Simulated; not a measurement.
# Electronic density of states of 1T-PbI₂ monolayer compressed by 2 %

1T-PbI₂ monolayer compressed by 2 %; a = 4.464 Å in the plane. A PBEsol calculation by the program (a plane-wave cutoff of 420 eV and 6 × 6 × 1 k-points). The curves are smoothed (Gaussian, σ = 0.18 eV). Zero is the top of the valence band.

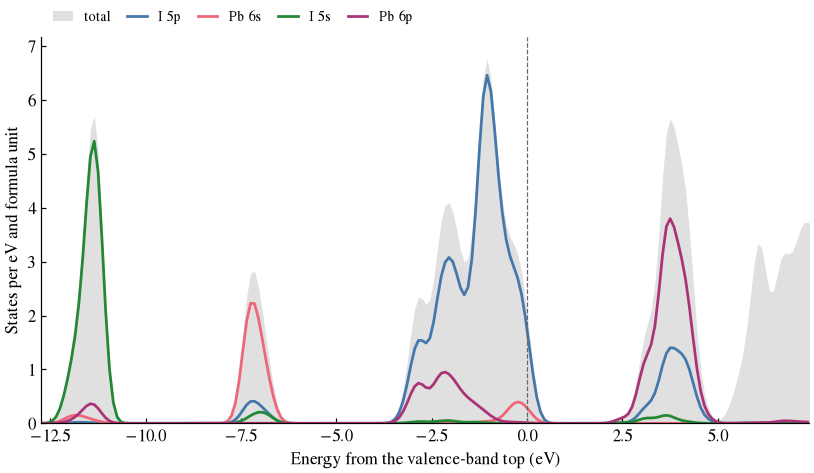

## Exercises

1. Which shell makes up most of the top of the valence band?
2. Where in the plot is the highest peak of filled states, and what makes it?
3. Which shell gives the states between −12.1 and −11.0 eV, and how many electrons per formula unit do they hold?
4. What are the lowest empty states made of?

## Answers

1. Almost purely I 5p (92 %), counted over the uppermost 1 eV.
2. Near −1.0 eV; almost purely I 5p (96 %).
3. Mostly I 5s (90 %); 4 electrons.
4. Mostly Pb 6p (69 %) with I 5p (23 %), counted over 1.5 eV from the edge.

PBEsol as a rule gives too small a gap. Spin–orbit coupling is left out. It splits the 6p states of Pb by over 1 eV, which narrows such gaps, often by several tenths of an eV.

Measured cost: 4.2 s on 4 threads of AMD EPYC 9R14 (Zen 4), shared host (SCF, states at listed k-points and DOS, PBEsol, PbI2, 3 atoms, k-mesh 6×6×1, cutoff 420 eV).
